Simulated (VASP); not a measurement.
# Infrared lines of AlN

AlN (space group F4̄3m, No. 216), with a = 4.346 Å. The modes were computed with LDA in VASP, at the computed lattice constants. Each line is drawn with a width of 6 cm⁻¹, chosen for the plot; the lines are those of transverse modes, and the longitudinal ones of polar modes lie higher.

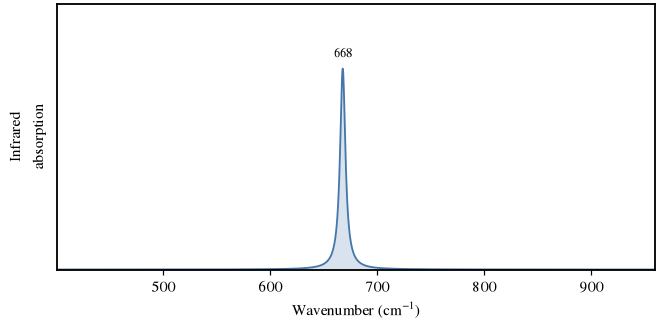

With two atoms in the primitive cell there are 3 optical modes. The two transverse ones lie at 667.7 cm⁻¹; the longitudinal one is lifted by its electric field.

AlN normally takes another structure (P6₃mc).

The run (VASP, DFPT phonons and dielectric response, LDA, AlN, 2 atoms, k-mesh 16×16×16, cutoff 560 eV) took 62 s on 4 MPI ranks of Intel Xeon 6975P-C (Granite Rapids), shared host.
